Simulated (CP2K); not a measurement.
# PH3 (phosphine): MNDO

Aim: the vertical electron affinity of PH3 (phosphine) at MNDO, from 2 runs. 

Program for the calculation: CP2K 2026.2.

**What was measured.**

NIST CCCBDB quotes, for the gas: dipole moment 0.58 D.

How close the calculation comes is told below.

### Step 1. The system as given

PH3: 4 atoms, total charge 0, spin state singlet. SMILES: `P`. The shape is that of a PBE0-D4/def2-TZVP optimisation.

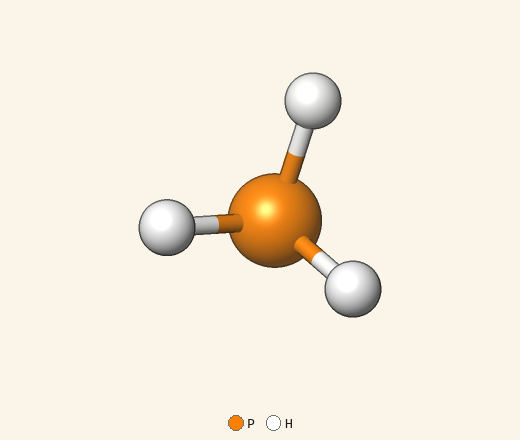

Viewed from a chosen angle; phosphorus orange, hydrogen white.

### Step 2. A single-point energy at MNDO

File run.inp:

```
&GLOBAL
   PROJECT run
   RUN_TYPE ENERGY
   PRINT_LEVEL MEDIUM
&END

&FORCE_EVAL
   METHOD QS
   &DFT
      CHARGE 0
      MULTIPLICITY 1
      &QS
         METHOD MNDO
         EPS_DEFAULT 1.0E-10
         &SE
            &COULOMB
               CUTOFF [angstrom] 50
               RC_RANGE [angstrom] 0
            &END
            &EXCHANGE
               CUTOFF [angstrom] 50
               RC_RANGE [angstrom] 0
            &END
         &END
      &END
      # isolated system
      &POISSON
         PERIODIC NONE
         POISSON_SOLVER ANALYTIC
      &END
      # self-consistent field
      &SCF
         SCF_GUESS ATOMIC
         EPS_SCF 1.0E-06
         MAX_SCF 100
         ADDED_MOS 8
         &DIAGONALIZATION
            ALGORITHM STANDARD
         &END
         &MIXING
            METHOD DIRECT_P_MIXING
            ALPHA 0.4
         &END
      &END
      &PRINT
         &MOMENTS
            PERIODIC F
            REFERENCE COM
            MAX_MOMENT 1
         &END
         &MO ON
            ENERGIES T
            OCCUPATION_NUMBERS T
            NDIGITS 6
            &EACH
               QS_SCF 0
            &END
            ADD_LAST NUMERIC
         &END
         &HIRSHFELD OFF
         &END
      &END
   &END
   # structure
   &SUBSYS
      # box in angstrom
      &CELL
         ABC [angstrom] 13.6 13.7 13.7
         PERIODIC NONE
      &END
      &COORD
         P      0.346000    -0.326500    -0.332800
         H      0.630900    -0.034000     1.027000
         H     -1.005500    -0.663000    -0.057200
         H      0.028700     1.023500    -0.636900
      &END
      &TOPOLOGY
         &CENTER_COORDINATES
         &END
      &END
   &END
&END
```

On the command line:

```console
OMP_NUM_THREADS=1 cp2k.psmp run.inp > run.out
```

What it wrote:

```text
CP2K| version string:                                       CP2K version 2026.2
[...]
 GLOBAL| Method name                                                        CP2K
[...]
 GLOBAL| Run type                                                         ENERGY
[...]
 *** WARNING in qs_environment.F:2210 :: More added MOs requested than     ***
 *** available. The full set of unoccupied MOs will be used. Use           ***
 *** 'ADDED_MOS -1' to always use all available MOs and to get rid of this ***
[...]
                             - Atoms:                                          4
[...]
                             - Spherical basis functions:                      7
[...]
 Number of electrons:                                                          8
[...]
     1 P_Mix/Diag. 0.40E+00    0.0     0.90335433        -5.7898661108 -5.79E+00
[...]
    14 DIIS/Diag.  0.31E-07    0.0     0.00000012        -7.2881839411 -9.19E-08
  *** SCF run converged in    14 steps ***
  Core-core repulsion energy [eV]:                            142.41841511180121
  Core Hamiltonian energy [eV]:                              -287.84964250513895
  Two-electron integral energy [eV]:                         -105.78068688874654
  Electronic energy [eV]:                                    -340.73998594951223
  Total energy [eV]:                                         -198.32157083771105
  Atomic reference energy [eV]:                               198.73388223795044
  Heat of formation [kcal/mol]:                                 9.50812752018484
[...]
 SE_DIPOLE| Moment [Debye]          0.68822891      -0.64957967      -0.66185958
 SE_DIPOLE| Derivative [a.u.]       0.00000000       0.00000000       0.00000000
 ENERGY| Total FORCE_EVAL ( QS ) energy [hartree]             -7.288183941072425
[...]
```

It took 0.22 s on 1 thread of Arm Neoverse V2, shared host.

### Step 3. The doublet anion

File gas.inp:

```
&FORCE_EVAL
  METHOD QUICKSTEP
  &DFT
    CHARGE -1
    MULTIPLICITY 2
    LSD T
    # Quickstep
    &QS
      METHOD MNDO
      EPS_DEFAULT 1.0E-10
      &SE
        &COULOMB
          CUTOFF [angstrom] 50
          RC_RANGE [angstrom] 0
        &END COULOMB
        &EXCHANGE
          CUTOFF [angstrom] 50
          RC_RANGE [angstrom] 0
        &END EXCHANGE
      &END SE
    &END QS
    &POISSON
      PERIODIC NONE
      POISSON_SOLVER ANALYTIC
    &END POISSON
    &SCF
      SCF_GUESS ATOMIC
      EPS_SCF 1.0E-06
      MAX_SCF 40
      &OT ON
        MINIMIZER DIIS
        PRECONDITIONER FULL_ALL
      &END OT
      &OUTER_SCF
        EPS_SCF 1.0E-06
        MAX_SCF 10
      &END OUTER_SCF
    &END SCF
    &PRINT
      &MOMENTS
        PERIODIC F
        REFERENCE COM
        MAX_MOMENT 1
      &END MOMENTS
      &MO_CUBES
        NLUMO 3
        NHOMO -1
        WRITE_CUBE F
      &END MO_CUBES
      &HIRSHFELD OFF
      &END HIRSHFELD
    &END PRINT
  &END DFT
  # atoms, cell and kinds
  &SUBSYS
    &CELL
      ABC [angstrom] 13.6 13.7 13.7
      PERIODIC NONE
    &END CELL
    &COORD
      P      0.346000    -0.326500    -0.332800
      H      0.630900    -0.034000     1.027000
      H     -1.005500    -0.663000    -0.057200
      H      0.028700     1.023500    -0.636900
    &END COORD
    &TOPOLOGY
      &CENTER_COORDINATES
      &END CENTER_COORDINATES
    &END TOPOLOGY
  &END SUBSYS
&END FORCE_EVAL

&GLOBAL
  PROJECT gas
  RUN_TYPE ENERGY
  PRINT_LEVEL MEDIUM
&END GLOBAL
```

On the command line:

```console
OMP_NUM_THREADS=1 cp2k.psmp gas.inp > gas.out
```

What it wrote:

```text
CP2K| version string:                                       CP2K version 2026.2
[...]
 GLOBAL| Method name                                                        CP2K
[...]
 GLOBAL| Run type                                                         ENERGY
[...]
                             - Atoms:                                          4
[...]
                             - Spherical basis functions:                      7
[...]
 Number of electrons:                                                          5
[...]
     1 OT DIIS     0.15E+00    0.0     0.16898861        -6.5008057485 -6.50E+00
[...]
    39 OT DIIS     0.15E+00    0.0     0.00000087        -7.2415809858 -1.02E-10
  *** SCF run converged in    39 steps ***
  Core-core repulsion energy [eV]:                            142.41841511180121
  Core Hamiltonian energy [eV]:                              -312.77866737667603
  Two-electron integral energy [eV]:                          -53.38637533391413
  Electronic energy [eV]:                                    -339.47185504363313
  Total energy [eV]:                                         -197.05343993183189
  Atomic reference energy [eV]:                               198.73388223795044
  Heat of formation [kcal/mol]:                                38.75192324930075
[...]
 SE_DIPOLE| Moment [Debye]         -1.87827620      -1.12994354      -0.03820238
 SE_DIPOLE| Derivative [a.u.]       0.00000000       0.00000000       0.00000000
 *** WARNING in qs_scf_post_se.F:140 :: Printing of MO cube files not ***
 *** implemented for Semi-Empirical method.                           ***
 ENERGY| Total FORCE_EVAL ( QS ) energy [hartree]             -7.241580985759162
[...]
```

It took 0.62 s on 1 thread of Arm Neoverse V2, shared host.

### Step 4. Outcome

At MNDO:

| quantity | value |
| --- | --- |
| singlet PH3: total energy | -7.28818 Eh |
| singlet PH3: dipole moment | 1.15 D |
| singlet PH3: HOMO energy | -11.49 eV |
| singlet PH3: LUMO energy | 1.51 eV |
| singlet PH3: HOMO–LUMO gap | 13.00 eV |
| singlet PH3: heat of formation | 9.5 kcal/mol |
| doublet anion: total energy | -7.24158 Eh |
| doublet anion: heat of formation | 38.8 kcal/mol |
| vertical electron affinity (to the doublet anion) | -1.268 eV |

In words: The anion lies 1.27 eV (122 kJ/mol) above the neutral: the electron isn't bound at this level. The measured dipole moment is 0.58 D (NIST CCCBDB); the computed value is 0.57 D (99 %) too high.
